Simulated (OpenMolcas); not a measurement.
# V³⁺ among point charges: CASSCF and CASPT2 levels and susceptibility

Aim: the splitting of the states of V³⁺ in the field of 2 point charges, its lowest levels with spin-orbit coupling and its magnetic susceptibility.

Program: OpenMolcas 26.06. Level of theory: state-averaged CASSCF and CASPT2, spin-orbit coupling by RASSI with atomic mean-field integrals. These are calculated values, not measurements, unless marked.

## Step 1: The atom as given

* Species: V³⁺ (vanadium, Z = 23, 20 electrons)
* Basis: ANO-RCC-VDZP [5s4p2d1f], 34 functions
* Scalar Hamiltonian: DKH2, point nucleus
* Inactive shells: 1s 2s 2p 3s 3p
* Active space: 2 electrons in 5 orbitals (3d)
* Some configurations of this space: 3d²
* Orbitals: optimised for each spin and parity, averaged over all roots

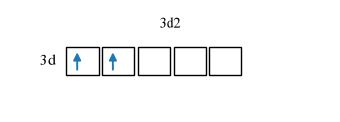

Outer shells as boxes.

The ion sits among 2 point charges of -3 e arranged as a linear pair (D∞h), 2.18 Å from the ion.

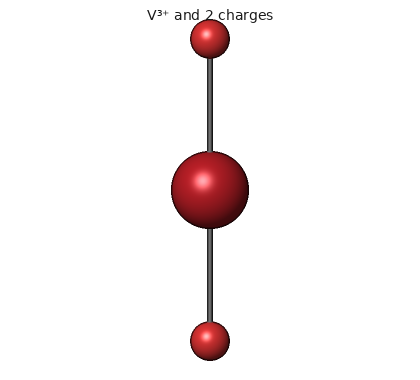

The ion and the point charges (red).

Each step is its own input file, run in one work folder so that later steps find the files of earlier ones. Labels, J, g values, rates, χT and fits are worked out afterwards by a script from the matrices that RASSI stores. The input lists half of the charges; inversion (Group=XYZ) makes the rest.

## Step 2: Basis and integrals

Contents of a.inp:

```
&GATEWAY
Coord
1

V 0.0 0.0 0.0
Basis=ANO-RCC-VDZP
Group=XYZ
NoMove
AngMom=0.0 0.0 0.0
AMFI
XField
1 Angstrom 0
0.000000 0.000000 2.180000 -3.000000
&SEWARD
```

Command:

```bash
$ OMP_NUM_THREADS=1 MOLCAS_MEM=1689 MOLCAS_PROJECT=a pymolcas a.inp > a.log
```

The log of the run:

```text
Basis set label: V.ANO-RCC...5S4P2D1F.

      Electronic valence basis set:
      ------------------
      Associated Effective Charge  23.000000 au
      Associated Actual Charge     23.000000 au
      Nuclear Model: Point charge

      Shell  nPrim  nBasis  Cartesian Spherical Contaminant
         s      21       5        X
         p      15       4        X
         d      10       2                 X
         f       6       1                 X
                  Relativistic Douglas-Kroll-Hess integrals:
                    - DKH order of Hamiltonian: 2
                    - DKH order of Properties : 0
                  Atomic mean-field integrals
```

## Step 3: CASSCF: triplets of even parity, 10 roots

Contents of a.inp:

```
&RASSCF
FileOrb=start.orb
Symmetry=1
Spin=3
nActEl=2 0 0
Inactive=3 6
Ras2=5 0
CIRoot=10 10 1
SDav=10
CIMx=300
Iter=120 100
PrWF=0.3
OrbListing=Nothing
MaxOrb=0
>>> COPY $Project.JobIph JOB001
```

start.orb holds the contracted functions of the basis, ordered by shell, or the orbitals of the step before.

The log of the run:

```text
Wave function specifications:
      -----------------------------

      Number of closed shell electrons          18
      Number of electrons in active shells       2
      Max number of holes in RAS1 space          0
      Max nr of electrons in RAS3 space          0
      Number of inactive orbitals                9
      Number of active orbitals                  5
      Number of secondary orbitals              20
      Spin quantum number                      1.0
      State symmetry                             1
Orbital specifications:
      -----------------------

      Symmetry species                           1   2
                                                ag  au
      Frozen orbitals                            0   0
      Inactive orbitals                          3   6
      Active orbitals                            5   0
      RAS1 orbitals                              0   0
      RAS2 orbitals                              5   0
      RAS3 orbitals                              0   0
      Secondary orbitals                         7  13
      Deleted orbitals                           0   0
      Number of basis functions                 15  19
      Number of CSFs                            10
      Number of root(s) required                10
      Iter CI   SX   CI       RASSCF       Energy    max ROT     max BLB   max BLB  Level Ln srch  Step   QN
          iter iter root      energy       change     param      element    value   shift minimum  type update
 Nr of preliminary CI iterations:   1
        1   1    8    0  -950.55494811    0.00E+00   2.41E-01*   6  12 2 -3.79E-01*  0.21   0.00    SX    NO
        2   1    7    0  -950.73224597   -1.77E-01*  5.07E-02    4  10 2  1.14E-01*  0.36   0.00    SX    NO
        3   1    6    0  -950.73783413   -5.59E-03* -9.82E-03    6  12 2 -1.05E-02*  0.33   0.00    SX    NO
        4   1    6    0  -950.73804251   -2.08E-04*  3.15E-03    4  10 2  4.57E-03*  0.33   0.00    SX    NO
        5   1    6    0  -950.73805177   -9.27E-06*  5.33E-04    6  12 2 -8.04E-04*  0.33   0.95    QN   YES
        6   1    5    0  -950.73805225   -4.79E-07*  1.24E-04    6  12 2 -1.57E-04*  0.33   1.13    QN   YES
        7   1    4    0  -950.73805226   -1.02E-08* -1.64E-05    6  12 2 -1.63E-05   0.33   1.04    QN   YES
        8   1    3    0  -950.73805226   -1.89E-10   3.16E-06    6  12 2 -1.72E-06   0.33   1.11    QN   YES
      Convergence after  8 iterations
        9   1    3    0  -950.73805226   -8.07E-12   3.16E-06    6  12 2  4.11E-07   0.33   1.11    QN   YES
      Natural orbitals and occupation numbers for root  1
      sym 1:   0.854439   0.145561   0.000000   0.145561   0.854439
      Natural orbitals and occupation numbers for root  2
      sym 1:   0.500000   0.500000   0.000000   0.500000   0.500000
      Natural orbitals and occupation numbers for root  3
      sym 1:   0.500000   0.500000   0.000000   0.500000   0.500000
::    RASSCF root number  1 Total energy:   -950.78357199
::    RASSCF root number  2 Total energy:   -950.77838737
::    RASSCF root number  3 Total energy:   -950.77838737
::    RASSCF root number  4 Total energy:   -950.76208031
::    RASSCF root number  5 Total energy:   -950.76208031
::    RASSCF root number  6 Total energy:   -950.75778800
::    RASSCF root number  7 Total energy:   -950.75778800
::    RASSCF root number  8 Total energy:   -950.70026429
::    RASSCF root number  9 Total energy:   -950.65008750
::    RASSCF root number 10 Total energy:   -950.65008750
```

## Step 4: CASSCF: singlets of even parity, 15 roots

Contents of a.inp:

```
&RASSCF
FileOrb=start.orb
Symmetry=1
Spin=1
nActEl=2 0 0
Inactive=3 6
Ras2=5 0
CIRoot=15 15 1
SDav=15
CIMx=300
Iter=120 100
PrWF=0.3
OrbListing=Nothing
MaxOrb=0
>>> COPY $Project.JobIph JOB002
```

Command:

```bash
$ OMP_NUM_THREADS=1 MOLCAS_MEM=1689 MOLCAS_PROJECT=a pymolcas a.inp > a.log
```

The log of the run:

```text
Wave function specifications:
      -----------------------------

      Number of closed shell electrons          18
      Number of electrons in active shells       2
      Max number of holes in RAS1 space          0
      Max nr of electrons in RAS3 space          0
      Number of inactive orbitals                9
      Number of active orbitals                  5
      Number of secondary orbitals              20
      Spin quantum number                      0.0
      State symmetry                             1
Orbital specifications:
      -----------------------

      Symmetry species                           1   2
                                                ag  au
      Frozen orbitals                            0   0
      Inactive orbitals                          3   6
      Active orbitals                            5   0
      RAS1 orbitals                              0   0
      RAS2 orbitals                              5   0
      RAS3 orbitals                              0   0
      Secondary orbitals                         7  13
      Deleted orbitals                           0   0
      Number of basis functions                 15  19
      Number of CSFs                            15
      Number of root(s) required                15
      Iter CI   SX   CI       RASSCF       Energy    max ROT     max BLB   max BLB  Level Ln srch  Step   QN
          iter iter root      energy       change     param      element    value   shift minimum  type update
 Nr of preliminary CI iterations:   1
        1   1    7    0  -950.66679758    0.00E+00  -1.77E-02    8  15 1 -6.30E-03*  0.33   0.00    SX    NO
        2   1    7    0  -950.66751029   -7.13E-04*  3.99E-03    6  12 2 -8.37E-03*  0.31   0.00    SX    NO
        3   1    6    0  -950.66755583   -4.55E-05*  2.22E-03    3  12 2 -6.10E-04*  0.31   0.00    SX    NO
        4   1    6    0  -950.66755982   -3.99E-06*  6.74E-04    6  12 2 -5.22E-04*  0.31   0.00    SX    NO
        5   1    5    0  -950.66756025   -4.30E-07*  2.83E-04    6  12 2 -6.65E-05   0.31   1.42    LS   YES
        6   1    5    0  -950.66756029   -4.13E-08*  1.53E-04    4  10 2  1.38E-04*  0.31   1.00    QN   YES
        7   1    4    0  -950.66756031   -1.71E-08*  1.10E-05    3  12 2  1.04E-05   0.31   0.90    QN   YES
        8   1    3    0  -950.66756031   -3.23E-10   1.33E-06    4  10 2  1.60E-06   0.31   1.08    QN   YES
      Convergence after  8 iterations
        9   1    3    0  -950.66756031   -7.05E-12   1.33E-06    4  10 2  3.22E-07   0.31   1.08    QN   YES
      Natural orbitals and occupation numbers for root  1
      sym 1:   0.093162   0.109705   0.109705   0.843714   0.843714
      Natural orbitals and occupation numbers for root  2
      sym 1:   0.000000   0.000000   0.000000   1.000000   1.000000
      Natural orbitals and occupation numbers for root  3
      sym 1:  -0.000000   0.000000  -0.000000   1.000000   1.000000
::    RASSCF root number  1 Total energy:   -950.73663647
::    RASSCF root number  2 Total energy:   -950.73647314
::    RASSCF root number  3 Total energy:   -950.73647314
::    RASSCF root number  4 Total energy:   -950.71377356
::    RASSCF root number  5 Total energy:   -950.71377356
::    RASSCF root number  6 Total energy:   -950.69173993
::    RASSCF root number  7 Total energy:   -950.69173993
::    RASSCF root number  8 Total energy:   -950.68375921
::    RASSCF root number  9 Total energy:   -950.68375921
::    RASSCF root number 10 Total energy:   -950.63865664
::    RASSCF root number 11 Total energy:   -950.63865664
::    RASSCF root number 12 Total energy:   -950.61503752
::    RASSCF root number 13 Total energy:   -950.61503752
::    RASSCF root number 14 Total energy:   -950.60870825
::    RASSCF root number 15 Total energy:   -950.50917995
```

## Step 5: State interaction with spin-orbit coupling

Contents of a.inp:

```
&RASSI
NrOfJobIphs=2 10 15
1 2 3 4 5 6 7 8 9 10
1 2 3 4 5 6 7 8 9 10 11 12 13 14 15
IphNames
JOB001
JOB002
EJob
SpinOrbit
DIPRint=1.0
SOCoupling=1000.0
Subsets=2
Property=9
'ANGMOM' 1 'ANGMOM' 2 'ANGMOM' 3 'MLTPL  1' 1 'MLTPL  1' 2 'MLTPL  1' 3
'AMFI' 1 'AMFI' 2 'AMFI' 3
SOProperty=3
'ANGMOM' 1 'ANGMOM' 2 'ANGMOM' 3
```

The log of the run:

```text
SPIN-FREE ENERGIES:
  (Shifted by EMIN (a.u.) =       -950.7835719858)

 SF State       Relative EMIN(au)   Rel lowest level(eV)    D:o, cm**(-1)      L_eff

     1             0.0000000000        0.0000000000              0.0000         2.3
     2             0.0051846149        0.1410805583           1137.8914         3.0
     3             0.0051846149        0.1410805583           1137.8914         3.0
     4             0.0214916802        0.5848184101           4716.8786         2.8
     5             0.0214916802        0.5848184101           4716.8786         2.8
     6             0.0257839881        0.7016180586           5658.9313         3.0
     7             0.0257839881        0.7016180586           5658.9313         3.0
    11             0.0469355166        1.2771804705          10301.1552         2.0
    12             0.0470988444        1.2816248477          10337.0015         4.0
    13             0.0470988444        1.2816248477          10337.0015         4.0
    14             0.0697984213        1.8993118022          15318.9828         2.2
    15             0.0697984213        1.8993118022          15318.9828         2.2
     8             0.0833076993        2.2669179837          18283.9266         2.0
    16             0.0918320602        2.4988776609          20154.8076         2.3
    17             0.0918320602        2.4988776609          20154.8076         2.3
    18             0.0998127754        2.7160439840          21906.3721         4.0
    19             0.0998127754        2.7160439840          21906.3721         4.0
    10             0.1334844839        3.6322978488          29296.4579         1.3
     9             0.1334844839        3.6322978488          29296.4579         1.3
    20             0.1449153480        3.9433475068          31805.2426         3.8
    21             0.1449153480        3.9433475068          31805.2426         3.8
    22             0.1685344619        4.5860563380          36989.0389         3.8
    23             0.1685344619        4.5860563380          36989.0389         3.8
    24             0.1748637379        4.7582847120          38378.1544         3.8
    25             0.2743920407        7.4665878036          60222.0920         0.4
     Dipole printing threshold changed to   1.00000000E+00
Eigenvalues of complex Hamiltonian:
   -----------------------------------
  (Shifted by EMIN (a.u.) =       -950.7835719858)

 SO State       Relative EMIN(au)   Rel lowest level(eV)    D:o, cm**(-1)     J-value

     1            -0.0001508611        0.0000000000              0.0000         2.5
     2            -0.0000437846        0.0029136982             23.5006         2.4
     3            -0.0000437846        0.0029136982             23.5006         2.4
     4             0.0036976996        0.1047246724            844.6614         1.5
     5             0.0036976996        0.1047246724            844.6614         1.5
     6             0.0051493126        0.1442250738           1163.2537         1.7
     7             0.0051493126        0.1442250738           1163.2537         1.7
     8             0.0065985668        0.1836612883           1481.3282         1.5
     9             0.0065985668        0.1836612883           1481.3282         1.5
    10             0.0210455912        0.5767848493           4652.0835         2.8
    11             0.0210969560        0.5781825573           4663.3568         2.9
    12             0.0211837991        0.5805456796           4682.4167         2.6
    13             0.0211837991        0.5805456796           4682.4167         2.6
    14             0.0216775635        0.5939816910           4790.7854         2.5
    15             0.0216775635        0.5939816910           4790.7854         2.5
    16             0.0251318001        0.6879762574           5548.9027         2.9
    17             0.0251318001        0.6879762574           5548.9027         2.9
    18             0.0260597018        0.7132257493           5752.5536         3.0
    19             0.0260597018        0.7132257493           5752.5536         3.0
    20             0.0267453203        0.7318823792           5903.0295         2.6
    21             0.0267453203        0.7318823792           5903.0295         2.6
    22             0.0470109125        1.2833372370          10350.8129         2.0
    23             0.0471213766        1.2863431178          10375.0569         1.6
    24             0.0471213766        1.2863431178          10375.0569         1.6
    25             0.0697832601        1.9030043837          15348.7655         2.0
    26             0.0697832601        1.9030043837          15348.7655         2.0
    27             0.0832989058        2.2707838381          18315.1068         2.4
    28             0.0833665476        2.2726244645          18329.9525         2.2
    29             0.0833665476        2.2726244645          18329.9525         2.2
    30             0.0918225726        2.5027246269          20185.8354         1.5
    31             0.0918225726        2.5027246269          20185.8354         1.5
    32             0.0998245555        2.7204696752          21942.0677         2.8
    33             0.0998245555        2.7204696752          21942.0677         2.8
    34             0.1329798337        3.6226707564          29218.8102         1.3
    35             0.1329927629        3.6230225772          29221.6478         1.3
    36             0.1334928066        3.6366294598          29331.3947         1.6
    37             0.1334928066        3.6366294598          29331.3947         1.6
    38             0.1339658987        3.6495029515          29435.2264         1.3
    39             0.1339658987        3.6495029515          29435.2264         1.3
    40             0.1449700651        3.9489415745          31850.3618         3.3
    41             0.1449700651        3.9489415745          31850.3618         3.3
Weights of the five most important spin-orbit-free states for each spin-orbit state.

 SO State  Total energy (au)           Spin-free states, spin, and weights
 -------------------------------------------------------------------------------------------------------
    1        -0.000151       1 1.0  0.9944    4 1.0  0.0021    5 1.0  0.0021   11 0.0  0.0014   25 0.0  0.0000
    2        -0.000044       1 1.0  0.9980    5 1.0  0.0011    4 1.0  0.0008   14 0.0  0.0000   15 0.0  0.0000
    3        -0.000044       1 1.0  0.9980    4 1.0  0.0011    5 1.0  0.0008   15 0.0  0.0000   14 0.0  0.0000
    4         0.003698       3 1.0  0.4991    2 1.0  0.4991    7 1.0  0.0008    6 1.0  0.0008   17 0.0  0.0001
    5         0.003698       2 1.0  0.4991    3 1.0  0.4991    6 1.0  0.0008    7 1.0  0.0008   16 0.0  0.0001
    6         0.005149       3 1.0  0.9984    7 1.0  0.0008    6 1.0  0.0008   18 0.0  0.0000   19 0.0  0.0000
    7         0.005149       2 1.0  0.9984    7 1.0  0.0008    6 1.0  0.0008   19 0.0  0.0000   18 0.0  0.0000
    8         0.006599       3 1.0  0.4997    2 1.0  0.4997   13 0.0  0.0003   12 0.0  0.0003   11 0.0  0.0000
    9         0.006599       3 1.0  0.4997    2 1.0  0.4997   12 0.0  0.0003   13 0.0  0.0003   11 0.0  0.0000
   10         0.021046       4 1.0  0.5000    5 1.0  0.5000    9 1.0  0.0000   10 1.0  0.0000    1 1.0  0.0000
   11         0.021097       5 1.0  0.4974    4 1.0  0.4974    1 1.0  0.0043   11 0.0  0.0007    8 1.0  0.0002
   12         0.021184       5 1.0  0.9196    6 1.0  0.0388    7 1.0  0.0388    1 1.0  0.0018   14 0.0  0.0010
```

These steps took 5.5 s in all on 1 thread, shared host.

Spin-free states, with their symmetry labels:

```tsv
state	degeneracy	E (cm-1)	free-ion L (%)
3Sigma	1	0	F (58)
3Phi	2	1138	F (100)
3Pi	2	4717	F (89)
3Delta	2	5659	F (100)
1Sigma	1	10301	D (87)
1Gamma	2	10337	G (100)
1Pi	2	15319	D (92)
3Sigma	1	18284	P (58)
1Delta	2	20155	D (88)
1Phi	2	21906	G (100)
3Pi	2	29296	P (89)
1Delta	2	31805	G (88)
1Pi	2	36989	G (92)
1Sigma	1	38378	G (94)
1Sigma	1	60222	S (91)
```

With spin-orbit coupling:

```json
{"E (cm-1)": "0.0", "Degeneracy": "1", "2S+1": "3", "g": ""}
{"E (cm-1)": "23.5", "Degeneracy": "2", "2S+1": "3", "g": "0.00 0.00 4.00"}
{"E (cm-1)": "844.7", "Degeneracy": "2", "2S+1": "3", "g": "0.00 0.00 2.00"}
{"E (cm-1)": "1163", "Degeneracy": "2", "2S+1": "3", "g": "0.00 0.00 6.00"}
{"E (cm-1)": "1481", "Degeneracy": "2", "2S+1": "3", "g": "0.00 0.00 10.00"}
{"E (cm-1)": "4652", "Degeneracy": "1", "2S+1": "3", "g": ""}
{"E (cm-1)": "4663", "Degeneracy": "1", "2S+1": "3", "g": ""}
{"E (cm-1)": "4682", "Degeneracy": "2", "2S+1": "3", "g": "0.00 0.00 1.85"}
{"E (cm-1)": "4791", "Degeneracy": "2", "2S+1": "3", "g": "0.00 0.00 5.89"}
{"E (cm-1)": "5549", "Degeneracy": "2", "2S+1": "3", "g": "0.00 0.00 0.15"}
{"E (cm-1)": "5753", "Degeneracy": "2", "2S+1": "3", "g": "0.00 0.00 4.11"}
{"E (cm-1)": "5903", "Degeneracy": "2", "2S+1": "3", "g": "0.00 0.00 8.00"}
{"E (cm-1)": "10351", "Degeneracy": "1", "2S+1": "1", "g": ""}
{"E (cm-1)": "10375", "Degeneracy": "2", "2S+1": "1", "g": "0.00 0.00 8.00"}
{"E (cm-1)": "15349", "Degeneracy": "2", "2S+1": "1", "g": "0.00 0.00 2.01"}
{"E (cm-1)": "18315", "Degeneracy": "1", "2S+1": "3", "g": ""}
{"E (cm-1)": "18330", "Degeneracy": "2", "2S+1": "3", "g": "0.00 0.00 3.99"}
{"E (cm-1)": "20186", "Degeneracy": "2", "2S+1": "1", "g": "0.00 0.00 4.00"}
{"E (cm-1)": "21942", "Degeneracy": "2", "2S+1": "1", "g": "0.00 0.00 6.00"}
{"E (cm-1)": "29219", "Degeneracy": "1", "2S+1": "3", "g": ""}
{"E (cm-1)": "29222", "Degeneracy": "1", "2S+1": "3", "g": ""}
{"E (cm-1)": "29331", "Degeneracy": "2", "2S+1": "3", "g": "0.00 0.00 2.00"}
{"E (cm-1)": "29435", "Degeneracy": "2", "2S+1": "3", "g": "0.00 0.00 5.99"}
{"E (cm-1)": "31850", "Degeneracy": "2", "2S+1": "1", "g": "0.00 0.00 4.01"}
```

Principal g values are given for doublets only; a zero marks a field direction without first-order Zeeman splitting.

Powder χT (cm³ K/mol): 0.10 at 2 K, 0.25 at 5 K, 0.48 at 10 K, 0.73 at 20 K, 0.87 at 50 K, 0.90 at 100 K, 0.92 at 150 K, 0.94 at 200 K, 0.95 at 250 K, 0.97 at 300 K.

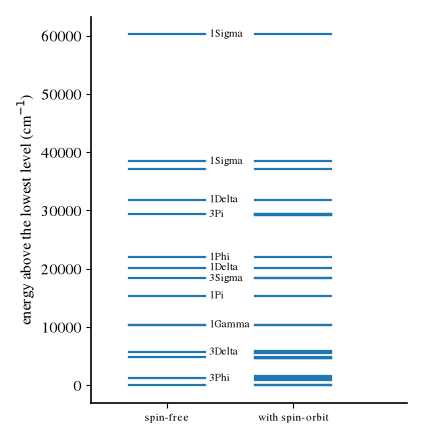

The states in the field without (left) and with (right) spin-orbit coupling.

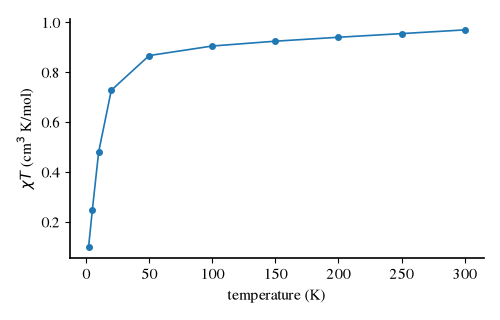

χT against temperature.

Orbitals of the lowest block (energies include the constant potential of the surroundings):

```tsv
shell	space	energy (hartree)	mean occupation	⟨r²⟩ (bohr²)
1s	inactive	-202.7070	2.000	0.00589
2s	inactive	-24.0235	2.000	0.111
2p	inactive	-19.9296	6.000	0.0916
3s	inactive	-3.0248	2.000	1.03
3p	inactive	-1.8134	6.000	1.17
3d	RAS2		2.000	1.81
```

(Continued in part 2 of 2.)
